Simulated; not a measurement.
# Charge state −1 of Li_i (10-fold void) in LiMgVO4 (Cmcm)

Wanted: the geometry of Li_i (10-fold void) at charge −1 in LiMgVO4 (Cmcm), and the states that it brings. We take a cell of 56 host atoms with 1 Li put in.

Program: an electronic-structure code. Level of theory: plane-wave PAW DFT, PBEsol; relaxation and single points of a defect supercell at fixed charge in a uniform background. Results are calculated unless marked as measured.

## (1) Set-up

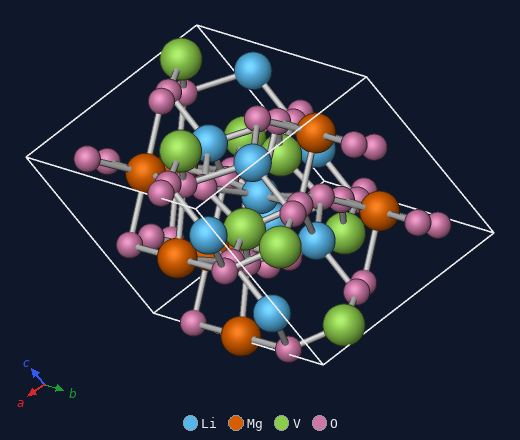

The cell as given, slightly off an axis (lithium blue, magnesium orange, vanadium green, oxygen pink). Bonds to atoms that aren't drawn are left out. Some periodic images of atoms are drawn too.

The cell holds 57 atoms: 9 Li, 8 Mg, 8 V and 32 O. Cell: a = 10.594 Å, b = 8.385 Å, c = 10.248 Å, α = 68.5°, β = 47.4°, γ = 64.1°. It derives from LiMgVO4 (space group Cmcm). Nearest the centre at fractional (0.512, 0.488, 0.488): Li57 at 0.00 Å, V18 at 2.00 Å, V23 at 2.00 Å, O31 at 2.00 Å, O45 at 2.00 Å, Li2 at 2.09 Å, Li7 at 2.09 Å, O52 at 2.18 Å. The cell carries charge −1.

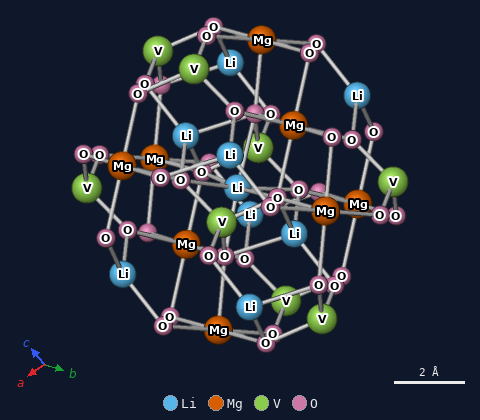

The atoms within 5 Å of the centre.

Screening for the image-charge correction: ε∞ = (3.63, 3.69, 3.60), ε0 = (12.15, 8.58, 7.38), computed on the host (DFPT, PBEsol).

The cell's shortest repeat is 8.4 Å.

## (2) Geometry, PBEsol

Each atom starts 0.05 Å or so off its site in a random direction: a symmetric start keeps its symmetry, and would miss off-centre moves and Jahn–Teller distortions. Forces are taken at one point at (¼, ¼, ¼). The cell holds 1 electron more than the neutral one, with a uniform background that keeps it neutral on the whole.

A first try with fixed occupations did not converge (60 cycles in all, 33 s). This run has a Fermi–Dirac width of 0.01 eV.

qm1.relax_smeared/input.yaml reads:

```yaml
crystal:
  lattice:
    - [0.0, 8.5717248, 6.22503206]
    - [5.61714234, 0.0, 6.22503206]
    - [5.61714234, 8.5717248, 0.0]
  atoms:
    - { symbol: Li, position: [0.4561773, 0.2938227, 0.2061773] }
    - { symbol: Li, position: [0.4561773, 0.2938227, 0.7061773] }
    - { symbol: Li, position: [0.9561773, 0.7938227, 0.2061773] }
    - { symbol: Li, position: [0.9561773, 0.7938227, 0.7061773] }
    - { symbol: Li, position: [0.0438227, 0.2061773, 0.2938227] }
    - { symbol: Li, position: [0.0438227, 0.2061773, 0.7938227] }
    - { symbol: Li, position: [0.5438227, 0.7061773, 0.2938227] }
    - { symbol: Li, position: [0.5438227, 0.7061773, 0.7938227] }
    - { symbol: Mg, position: [0.0, 0.5, 0.0] }
    - { symbol: Mg, position: [0.0, 0.5, 0.5] }
    - { symbol: Mg, position: [0.5, 0.0, 0.0] }
    - { symbol: Mg, position: [0.5, 0.0, 0.5] }
    - { symbol: Mg, position: [0.25, 0.75, 0.25] }
    - { symbol: Mg, position: [0.25, 0.75, 0.75] }
    - { symbol: Mg, position: [0.75, 0.25, 0.25] }
    - { symbol: Mg, position: [0.75, 0.25, 0.75] }
    - { symbol: V, position: [0.30234376, 0.44765624, 0.05234376] }
    - { symbol: V, position: [0.30234376, 0.44765624, 0.55234376] }
    - { symbol: V, position: [0.80234376, 0.94765624, 0.05234376] }
    - { symbol: V, position: [0.80234376, 0.94765624, 0.55234376] }
    - { symbol: V, position: [0.19765624, 0.05234376, 0.44765624] }
    - { symbol: V, position: [0.19765624, 0.05234376, 0.94765624] }
    - { symbol: V, position: [0.69765624, 0.55234376, 0.44765624] }
    - { symbol: V, position: [0.69765624, 0.55234376, 0.94765624] }
    - { symbol: O, position: [0.35567399, 0.61446977, 0.38553023] }
    - { symbol: O, position: [0.35567399, 0.61446977, 0.88553023] }
    - { symbol: O, position: [0.85567399, 0.11446977, 0.38553023] }
    - { symbol: O, position: [0.85567399, 0.11446977, 0.88553023] }
    - { symbol: O, position: [0.25754378, 0.99245622, 0.26235582] }
    - { symbol: O, position: [0.25754378, 0.99245622, 0.76235582] }
    - { symbol: O, position: [0.75754378, 0.49245622, 0.26235582] }
    - { symbol: O, position: [0.75754378, 0.49245622, 0.76235582] }
    - { symbol: O, position: [0.24245622, 0.50754378, 0.23764418] }
    - { symbol: O, position: [0.24245622, 0.50754378, 0.73764418] }
    - { symbol: O, position: [0.74245622, 0.00754378, 0.23764418] }
    - { symbol: O, position: [0.74245622, 0.00754378, 0.73764418] }
    - { symbol: O, position: [0.36446977, 0.10567399, 0.39432601] }
    - { symbol: O, position: [0.36446977, 0.10567399, 0.89432601] }
    - { symbol: O, position: [0.86446977, 0.60567399, 0.39432601] }
    - { symbol: O, position: [0.86446977, 0.60567399, 0.89432601] }
    - { symbol: O, position: [0.14432601, 0.88553023, 0.11446977] }
    - { symbol: O, position: [0.14432601, 0.88553023, 0.61446977] }
    - { symbol: O, position: [0.64432601, 0.38553023, 0.11446977] }
    - { symbol: O, position: [0.64432601, 0.38553023, 0.61446977] }
    - { symbol: O, position: [0.48764418, 0.26235582, 0.49245622] }
    - { symbol: O, position: [0.48764418, 0.26235582, 0.99245622] }
    - { symbol: O, position: [0.98764418, 0.76235582, 0.49245622] }
    - { symbol: O, position: [0.98764418, 0.76235582, 0.99245622] }
    - { symbol: O, position: [0.01235582, 0.23764418, 0.00754378] }
    - { symbol: O, position: [0.01235582, 0.23764418, 0.50754378] }
    - { symbol: O, position: [0.51235582, 0.73764418, 0.00754378] }
    - { symbol: O, position: [0.51235582, 0.73764418, 0.50754378] }
    - { symbol: O, position: [0.13553023, 0.39432601, 0.10567399] }
    - { symbol: O, position: [0.13553023, 0.39432601, 0.60567399] }
    - { symbol: O, position: [0.63553023, 0.89432601, 0.10567399] }
    - { symbol: O, position: [0.63553023, 0.89432601, 0.60567399] }
    - { symbol: Li, position: [0.512065, 0.487935, 0.487935] }
  host:
    repeats: [1, 1, 1]
    atoms:
      - { symbol: Li, position: [0.4561773, 0.2938227, 0.2061773] }
      - { symbol: Li, position: [0.4561773, 0.2938227, 0.7061773] }
      # ... 54 more atoms of the perfect host
total_charge: -1
basis:
  ecutwfc: 420
  xc_grid: 2
hamiltonian:
  xc: pbesol
kpoints:
  mp_grid: { grid: [1, 1, 1], shift: [0.25, 0.25, 0.25] }
scf:
  occupations: { method: fermi_dirac, width: 0.01 }
  max_iter: 60
output:
  forces: true
  charged_corrections:
    epsilon: [3.63, 3.69, 3.6]
    static_epsilon: [12.15, 8.58, 7.38]
    defect_position: [0.512065, 0.487935, 0.487935]
relax:
  f_tol: 0.02
  max_steps: 80
  random_displacement: { amplitude: 0.05, seed: 7480 }
checkpoint:
  write: "../qm1.relax_smeared.run"
  compress: false
  write_wavefunctions: true
  write_every: 100000
```

Command:

```sh
$ dft run input.yaml --threads 4 --pin off --max-ram 7536MiB --backend cpu --events-out ev --progress --plain --runs-dir out
```

Numbers of over 12 decimals in the logs are rounded to 6 here.

Output:

```text
[... repeated set-up lines and file paths are left out, and long positions are rounded to six places ...]
Engine: dft, aarch64-unknown-linux-gnu
Pseudopotentials: kind: paw
Pseudopotential: Li, paw, valence charge 3, recommended cutoff 420 eV (normal), Li.paw
Pseudopotential: Mg, paw, valence charge 10, recommended cutoff 420 eV (normal), Mg.paw
Pseudopotential: V, paw, valence charge 13, recommended cutoff 420 eV (normal), V.paw
Pseudopotential: O, paw, valence charge 6, recommended cutoff 420 eV (normal), O.paw
Functional definition: PBEsol
  exchange = pbesol_x
  correlation = pbesol_c
Crystal: 57 atoms, lattice volume = 599.453 Å³
Basis set: ecut = 420 eV, 11639 PW (Γ), exchange–correlation on 144×120×144 points (8 copies of the dense FFT grid, shifted against one another)
Bands: 259, of which v1, the nominal top of the filled ones, is band 202 counted from 1 (201 counted from 0)
Symmetry: 1 space group operations
k-points: 1
Non-local potential: Li, projectors of the file, l = 0: 3, l = 1: 2, l = 2: 1
Non-local potential: Mg, projectors of the file, l = 0: 3, l = 1: 2, l = 2: 1
Non-local potential: V, projectors of the file, l = 0: 3, l = 1: 2, l = 2: 3, l = 3: 1
Non-local potential: O, projectors of the file, l = 0: 2, l = 1: 2, l = 2: 1
PAW form: soft (Blöchl's): semilocal exchange-correlation on the pseudo side does not see the compensation charge
PAW frozen core: Mg, regenerated for the run's functional, and the local potential with it (the file was generated under x = pbe(κ = 0.804, μ = 0.219515), c = pbe(β = 0.066725))
PAW frozen core: V, regenerated for the run's functional, and the local potential with it (the file was generated under x = pbe(κ = 0.804, μ = 0.219515), c = pbe(β = 0.066725))
PAW frozen core: O, regenerated for the run's functional, and the local potential with it (the file was generated under x = pbe(κ = 0.804, μ = 0.219515), c = pbe(β = 0.066725))
PAW one-centre angular grid: Li, 110 points (default); XC on 64 Gauss nodes
PAW one-centre angular grid: Mg, 110 points (default); XC on 64 Gauss nodes
PAW one-centre angular grid: V, 590 points (default); XC on 64 Gauss nodes
PAW one-centre angular grid: O, 110 points (default); XC on 64 Gauss nodes
Initial density: superposition of atomic densities (neutral atoms scaled as one to the charged cell's electrons: chi_scale 0, normalization atom), corrected by the library's trained network
Initial wavefunctions: pseudopotential atomic-orbital guess
Functional: x = pbesol(κ = 0.804, μ = 0.123457), c = pbesol(β = 0.046)
SCF iter   1: F=—  HF=-58201.924584 eV  |F-HF|=—  |Δ(HF+E_count)|=         —  Δρ=4.29e-2  dr2=1.67e1  ethr=1.77e-3  ⟨swp⟩=6.0  Hψ=983  notcnv=0  defer=39
preconditioner: auto → Resta (q_TF=auto, 2.555 Å⁻¹)  ε∞=5.4  [insulator: Δε(μ)=0.116 eV  Ē_g=11.675 eV  σ=0.010 eV  W_gap=0.99  n_scr=174 (ndim 8)  ℏωp=24.4 eV  f_vac=0.015  D(μ)=1.23/eV (n_scr^D=0)  ε∞_Penn≈5.4]
SCF iter   2: F=—  HF=-58205.648774 eV  |F-HF|=—  |Δ(HF+E_count)|=    3.72e0  Δρ=6.25e-2  dr2=3.50e1  ethr=1.77e-3  ⟨swp⟩=2.0  Hψ=498  notcnv=0  defer=44
SCF iter   3: F=—  HF=-58203.036995 eV  |F-HF|=—  |Δ(HF+E_count)|=    2.61e0  Δρ=5.07e-2  dr2=2.39e1  ethr=1.77e-3  ⟨swp⟩=2.0  Hψ=415  notcnv=0  defer=44
SCF iter   4: F=—  HF=-58202.181313 eV  |F-HF|=—  |Δ(HF+E_count)|=   8.56e-1  Δρ=4.05e-2  dr2=1.57e1  ethr=1.77e-3  ⟨swp⟩=1.0  Hψ=298  notcnv=0  defer=44
SCF iter   5: F=—  HF=-58201.565176 eV  |F-HF|=—  |Δ(HF+E_count)|=   6.16e-1  Δρ=3.01e-2  dr2=9.99e0  ethr=1.77e-3  ⟨swp⟩=1.0  Hψ=215  notcnv=0  defer=44
SCF iter   6: F=—  HF=-58201.004758 eV  |F-HF|=—  |Δ(HF+E_count)|=   5.60e-1  Δρ=1.80e-2  dr2=3.00e0  ethr=1.77e-3  ⟨swp⟩=2.0  Hψ=313  notcnv=0  defer=41
SCF iter   7: F=—  HF=-58203.156184 eV  |F-HF|=—  |Δ(HF+E_count)|=    2.15e0  Δρ=5.02e-2  dr2=2.44e1  ethr=7.43e-4  ⟨swp⟩=4.0  Hψ=743  notcnv=0  defer=39  recentre
SCF iter   8: F=—  HF=-58201.389271 eV  |F-HF|=—  |Δ(HF+E_count)|=    1.77e0  Δρ=2.57e-2  dr2=6.71e0  ethr=7.43e-4  ⟨swp⟩=3.0  Hψ=500  notcnv=0  defer=44
SCF iter   9: F=—  HF=-58201.174089 eV  |F-HF|=—  |Δ(HF+E_count)|=   2.15e-1  Δρ=1.87e-2  dr2=3.60e0  ethr=7.43e-4  ⟨swp⟩=2.0  Hψ=300  notcnv=0  defer=42
SCF iter  10: F=—  HF=-58201.062853 eV  |F-HF|=—  |Δ(HF+E_count)|=   1.11e-1  Δρ=1.83e-2  dr2=3.62e0  ethr=7.43e-4  ⟨swp⟩=2.0  Hψ=228  notcnv=0  defer=42
SCF iter  11: F=—  HF=-58201.042036 eV  |F-HF|=—  |Δ(HF+E_count)|=   2.08e-2  Δρ=1.64e-2  dr2=2.88e0  ethr=7.43e-4  ⟨swp⟩=1.0  Hψ=217  notcnv=0  defer=42
SCF iter  12: F=—  HF=-58201.009175 eV  |F-HF|=—  |Δ(HF+E_count)|=   3.29e-2  Δρ=1.61e-2  dr2=2.82e0  ethr=7.14e-4  ⟨swp⟩=1.0  Hψ=217  notcnv=0  defer=42
SCF iter  13: F=—  HF=-58200.922406 eV  |F-HF|=—  |Δ(HF+E_count)|=   8.68e-2  Δρ=8.05e-3  dr2=6.22e-1  ethr=6.99e-4  ⟨swp⟩=1.0  Hψ=217  notcnv=0  defer=42
SCF iter  14: F=—  HF=-58200.902851 eV  |F-HF|=—  |Δ(HF+E_count)|=   1.96e-2  Δρ=4.05e-3  dr2=1.26e-1  ethr=1.54e-4  ⟨swp⟩=2.0  Hψ=218  notcnv=0  defer=42
SCF iter  15: F=—  HF=-58200.911106 eV  |F-HF|=—  |Δ(HF+E_count)|=   8.25e-3  Δρ=1.03e-2  dr2=1.16e0  ethr=3.12e-5  ⟨swp⟩=2.0  Hψ=227  notcnv=0  defer=42  recentre
SCF iter  16: F=—  HF=-58200.901943 eV  |F-HF|=—  |Δ(HF+E_count)|=   9.16e-3  Δρ=3.71e-3  dr2=1.24e-1  ethr=3.12e-5  ⟨swp⟩=2.0  Hψ=226  notcnv=0  defer=42
SCF iter  17: F=—  HF=-58200.900453 eV  |F-HF|=—  |Δ(HF+E_count)|=   1.49e-3  Δρ=3.28e-3  dr2=1.14e-1  ethr=3.06e-5  ⟨swp⟩=1.0  Hψ=217  notcnv=0  defer=42
SCF iter  18: F=—  HF=-58200.904790 eV  |F-HF|=—  |Δ(HF+E_count)|=   4.34e-3  Δρ=8.27e-3  dr2=7.34e-1  ethr=2.83e-5  ⟨swp⟩=2.0  Hψ=223  notcnv=0  defer=42  recentre
SCF iter  19: F=—  HF=-58200.898895 eV  |F-HF|=—  |Δ(HF+E_count)|=   5.90e-3  Δρ=2.75e-3  dr2=8.02e-2  ethr=2.83e-5  ⟨swp⟩=1.0  Hψ=217  notcnv=0  defer=42
SCF iter  20: F=—  HF=-58200.897413 eV  |F-HF|=—  |Δ(HF+E_count)|=   1.48e-3  Δρ=1.56e-3  dr2=1.26e-2  ethr=1.98e-5  ⟨swp⟩=1.0  Hψ=298  notcnv=0  defer=42
SCF iter  21: F=—  HF=-58200.896860 eV  |F-HF|=—  |Δ(HF+E_count)|=   5.53e-4  Δρ=8.00e-4  dr2=5.95e-3  ethr=3.12e-6  ⟨swp⟩=1.0  Hψ=217  notcnv=0  defer=42
SCF iter  22: F=—  HF=-58200.897788 eV  |F-HF|=—  |Δ(HF+E_count)|=   9.28e-4  Δρ=1.04e-3  dr2=9.02e-3  ethr=1.47e-6  ⟨swp⟩=1.0  Hψ=217  notcnv=0  defer=42
SCF iter  23: F=—  HF=-58200.897606 eV  |F-HF|=—  |Δ(HF+E_count)|=   1.82e-4  Δρ=4.27e-4  dr2=1.43e-3  ethr=1.47e-6  ⟨swp⟩=1.0  Hψ=217  notcnv=0  defer=42
SCF iter  24: F=—  HF=-58200.897607 eV  |F-HF|=—  |Δ(HF+E_count)|=   1.24e-6  Δρ=3.33e-4  dr2=8.62e-4  ethr=3.54e-7  ⟨swp⟩=1.0  Hψ=217  notcnv=0  defer=42
SCF iter  25: F=—  HF=-58200.897611 eV  |F-HF|=—  |Δ(HF+E_count)|=   3.33e-6  Δρ=3.85e-4  dr2=5.54e-4  ethr=2.13e-7  ⟨swp⟩=1.0  Hψ=217  notcnv=0  defer=42
SCF iter  26: F=—  HF=-58200.897559 eV  |F-HF|=—  |Δ(HF+E_count)|=   5.14e-5  Δρ=1.51e-4  dr2=9.60e-5  ethr=1.37e-7  ⟨swp⟩=1.0  Hψ=217  notcnv=0  defer=42
SCF iter  27: F=—  HF=-58200.897551 eV  |F-HF|=—  |Δ(HF+E_count)|=   8.39e-6  Δρ=9.83e-5  dr2=4.93e-5  ethr=2.38e-8  ⟨swp⟩=1.0  Hψ=217  notcnv=0  defer=42
SCF iter  28: F=—  HF=-58200.897550 eV  |F-HF|=—  |Δ(HF+E_count)|=   5.41e-7  Δρ=6.31e-5  dr2=2.59e-5  ethr=1.22e-8  ⟨swp⟩=1.0  Hψ=217  notcnv=0  defer=42
SCF iter  29: F=—  HF=-58200.897551 eV  |F-HF|=—  |Δ(HF+E_count)|=   1.08e-6  Δρ=6.53e-5  dr2=1.73e-5  ethr=6.42e-9  ⟨swp⟩=2.0  Hψ=218  notcnv=0  defer=42
SCF iter  30: F=-58200.897543 eV  HF=-58200.897550 eV  |F-HF|=6.79e-6  |Δ(HF+E_count)|=   1.25e-6  Δρ=3.16e-5  dr2=7.40e-6  ethr=2.48e-9  ⟨swp⟩=2.0  Hψ=670  notcnv=0
SCF 1 converged in 30 iterations: F = -58200.897543 eV  dr2 = 7.40e-6
  greatest PAW one-centre occupation: 1.000 electrons in one spin orbital (limit 2), on the Li atom at site 56 (counted from 0), in its partial waves of l = 0
relax step   1: F+E_penalty+E_count = -58200.89754328 eV  Δ(F+E_penalty+E_count) = +0.000e0 eV  max|allowed force component| = 5.783e0 eV/Å  Δτ_max = 0.0000 Å  (30 SCF iters, dr2 threshold 1.00e-5 eV, accepted)
[... the SCF cycles and remarks between the steps are left out from here to the last step ...]
relax step   2: F+E_penalty+E_count = -58203.07929486 eV  Δ(F+E_penalty+E_count) = -2.182e0 eV  max|allowed force component| = 3.148e0 eV/Å  Δτ_max = 0.0936 Å  (10 SCF iters, dr2 threshold 1.00e-4 eV, accepted)
relax step   3: F+E_penalty+E_count = -58203.83932857 eV  Δ(F+E_penalty+E_count) = -7.600e-1 eV  max|allowed force component| = 1.225e0 eV/Å  Δτ_max = 0.1753 Å  (9 SCF iters, dr2 threshold 1.00e-4 eV, accepted)
relax step   4: F+E_penalty+E_count = -58204.07081187 eV  Δ(F+E_penalty+E_count) = -2.315e-1 eV  max|allowed force component| = 3.095e-1 eV/Å  Δτ_max = 0.1068 Å  (7 SCF iters, dr2 threshold 1.00e-4 eV, accepted)
relax step   5: F+E_penalty+E_count = -58204.08998203 eV  Δ(F+E_penalty+E_count) = -1.917e-2 eV  max|allowed force component| = 7.990e-2 eV/Å  Δτ_max = 0.0240 Å  (9 SCF iters, dr2 threshold 6.12e-6 eV, accepted)
relax step   6: F+E_penalty+E_count = -58204.09288261 eV  Δ(F+E_penalty+E_count) = -2.901e-3 eV  max|allowed force component| = 2.716e-2 eV/Å  Δτ_max = 0.0096 Å  (9 SCF iters, dr2 threshold 4.08e-7 eV, accepted)
SCF iter   1: F=—  HF=-58204.092602 eV  |F-HF|=—  |Δ(HF+E_count)|=         —  Δρ=5.87e-4  dr2=3.25e-3  ethr=5.77e-6  ⟨swp⟩=4.0  Hψ=482  notcnv=0  defer=42
SCF iter   2: F=—  HF=-58204.092519 eV  |F-HF|=—  |Δ(HF+E_count)|=   8.29e-5  Δρ=2.10e-4  dr2=1.64e-4  ethr=8.03e-7  ⟨swp⟩=1.0  Hψ=298  notcnv=0  defer=42
SCF iter   3: F=—  HF=-58204.092494 eV  |F-HF|=—  |Δ(HF+E_count)|=   2.49e-5  Δρ=1.39e-4  dr2=2.40e-4  ethr=4.06e-8  ⟨swp⟩=2.0  Hψ=405  notcnv=0  defer=42
SCF iter   4: F=—  HF=-58204.092432 eV  |F-HF|=—  |Δ(HF+E_count)|=   6.17e-5  Δρ=4.94e-5  dr2=3.32e-5  ethr=4.06e-8  ⟨swp⟩=1.0  Hψ=217  notcnv=0  defer=42
SCF iter   5: F=—  HF=-58204.093219 eV  |F-HF|=—  |Δ(HF+E_count)|=   7.86e-4  Δρ=3.36e-5  dr2=1.35e-5  ethr=8.23e-9  ⟨swp⟩=1.0  Hψ=217  notcnv=0  defer=42
SCF iter   6: F=—  HF=-58204.093219 eV  |F-HF|=—  |Δ(HF+E_count)|=   2.44e-7  Δρ=2.14e-5  dr2=5.18e-6  ethr=3.34e-9  ⟨swp⟩=1.0  Hψ=217  notcnv=0  defer=42
SCF iter   7: F=—  HF=-58204.093218 eV  |F-HF|=—  |Δ(HF+E_count)|=   1.24e-7  Δρ=6.08e-6  dr2=3.99e-7  ethr=1.28e-9  ⟨swp⟩=1.0  Hψ=217  notcnv=0  defer=42
SCF iter   8: F=-58204.093218 eV  HF=-58204.093218 eV  |F-HF|=5.68e-8  |Δ(HF+E_count)|=   1.51e-8  Δρ=2.55e-6  dr2=6.69e-8  ethr=2.48e-11  ⟨swp⟩=4.0  Hψ=668  notcnv=0
SCF 7 converged in 8 iterations: F = -58204.093218 eV  dr2 = 6.69e-8
relax step   7: F+E_penalty+E_count = -58204.09321835 eV  Δ(F+E_penalty+E_count) = -3.357e-4 eV  max|allowed force component| = 1.553e-2 eV/Å  Δτ_max = 0.0029 Å  (8 SCF iters, accepted)
NSCF: frozen V_eff on 1 k-points
the band table was solved once a step of the walk had ended and its energy, with any forces and stress, was formed, with the checks that follow a solve (975 applications of the Hamiltonian). They found nothing against the state; [...]
SCF converged after 8 iterations
Free energy (F): -58204.093218 eV
Harris-Foulkes:  -58204.093218 eV  (|F-HF|=5.68e-8)
Internal energy: -58204.092604 eV  (E = F + TS)
E sigma→0 (E₀):  -58204.092911 eV
Entropy (-TS):   -0.000614 eV (-0.011 meV/atom)
Fermi energy:    9.032995 eV
--- Per-component energies (eV) ---
  E_band       = -5810.695473
  E_kinetic    = 9135.221441
  E_local      = -35926.839328  (includes V_loc(G=0)·N_el)
  E_nonlocal   = 1632.454277
  E_hartree    = 13560.031931
  E_xc         = -3712.550773
  E_vxc        = -4758.611055  (∫ρ·V_xc dr)
  E_paw        = -15977.095020  (= ΣΔE_a)
  E_vpaw       = -3013.066064  (= ΣTr[D̂ρ^β])
  E_aug_tail   = 0.081099  (compensation charges beyond the density's cutoff)
  E_ewald      = -26918.193776
  E_core_change = 2.797544  (= ΣΔE_core)
  E_smearing   = -0.000614  (= −TS)
  E_closure    = -0.000000  (closes the sum)
  E_deformation_potential = -15.950215  (in the stress; not in F)
  Σ components = -58204.093218   (vs F -58204.093218, Δ=0.00e0)
--- Forces (eV/Å), atoms counted from 1 ---
  atom   1  Li    -0.00009046     0.00095923    -0.00142420
  atom   2  Li    -0.00223972    -0.00412851     0.00318564
  [... 4 atoms left out ...]
  atom   7  Li     0.00229695     0.00476129    -0.00268359
  [... 10 atoms left out ...]
  atom  18  V     -0.00117911    -0.00285204    -0.00212764
  [... 4 atoms left out ...]
  atom  23  V     -0.00016318     0.00658075     0.00260268
  [... 1 atom left out ...]
  atom  25  O     -0.00013964     0.00680624     0.00280056
  [... 5 atoms left out ...]
  atom  31  O      0.00284975     0.00322580     0.00015828
  [... 2 atoms left out ...]
  atom  34  O     -0.00283843    -0.00196620     0.00108018
  [... 10 atoms left out ...]
  atom  45  O      0.00084682     0.00089775     0.00009352
  [... 6 atoms left out ...]
  atom  52  O     -0.00135362    -0.00255987    -0.00252709
  [... 4 atoms left out ...]
  atom  57  Li     0.00188057    -0.00182946     0.00010927
  max |Σ_I F_I| component: 2.31e-5 eV/Å
--- Charged-cell corrections in eV (Makov–Payne, q = -1.000 e, ε = [12.150, 8.580, 7.380]) ---
  F (periodic)     = -58204.093218  (uncorrected; the corrections below are reported, never added to it)
  E_corr1          = +0.266744  (monopole, q²α_M/2ε̄L, of the cell on which ε is isotropic)
  F Makov-Payne    = -58203.826474  (F + E_corr1; no measured alignment; for a localised charge, not one spread in a band: unchecked)
  no potential alignment in this run, which stands beside a crystal: run the host's input off dft write-host-input, and read the two finished runs by dft place-levels (neither reads a slab, a wire or a sheet, whose cell leaves a vacuum)
--- Band table (eV) ---
  k-point 0: bands = ["-66.6744", "-66.6740", "-66.6291", "-66.6281", [... 251 left out ...] "15.5166", "15.6755", "15.8576", "15.9794"]
--- Relaxed structure (7 steps of the walk, 7 accepted, 0 SCFs on fresh bases) ---
  F+E_penalty+E_count = -58204.09321835 eV   max|allowed force component| = 1.553e-2 eV/Å
  atoms:
    - { symbol: Li, position: [0.461474, 0.291129, 0.198437] }
    - { symbol: Li, position: [0.450581, 0.280411, 0.720511] }
    [... 4 atoms left out ...]
    - { symbol: Li, position: [0.548060, 0.720826, 0.280867] }
    [... 10 atoms left out ...]
    - { symbol: V, position: [0.281313, 0.439295, 0.560143] }
    [... 4 atoms left out ...]
    - { symbol: V, position: [0.718717, 0.561093, 0.439582] }
    [... 1 atom left out ...]
    - { symbol: O, position: [0.357417, 0.606694, 0.393079] }
    [... 5 atoms left out ...]
    - { symbol: O, position: [0.751551, 0.497483, 0.265370] }
    [... 2 atoms left out ...]
    - { symbol: O, position: [0.248721, 0.502446, 0.734372] }
    [... 10 atoms left out ...]
    - { symbol: O, position: [0.486094, 0.265264, 0.496939] }
    [... 6 atoms left out ...]
    - { symbol: O, position: [0.514174, 0.735020, 0.502570] }
    [... 4 atoms left out ...]
    - { symbol: Li, position: [0.501667, 0.498137, 0.498694] }
```

Elapsed: 69 s, on 4 threads of Arm Neoverse V1, shared host; peak memory 1.3 GiB; 4.3 min of CPU time.

[end of part 1 of 2]

[Logs are printed without paths, hosts, clocks, repeated set-up lines and the standing remarks that a program may print on its own settings, such as how far it seeks lower states.]

[Hosts, paths, dates, database ids (printed as entryN), source tags and the programs' standing remarks are cut or masked in the printed files.]

[A defect's name tells the site on which it was built; relaxed atoms can leave that site.]

[For some hosts the program warned that the k-mesh of the response run may be too coarse for force constants and the static dielectric constant; such warnings are not shown here.]
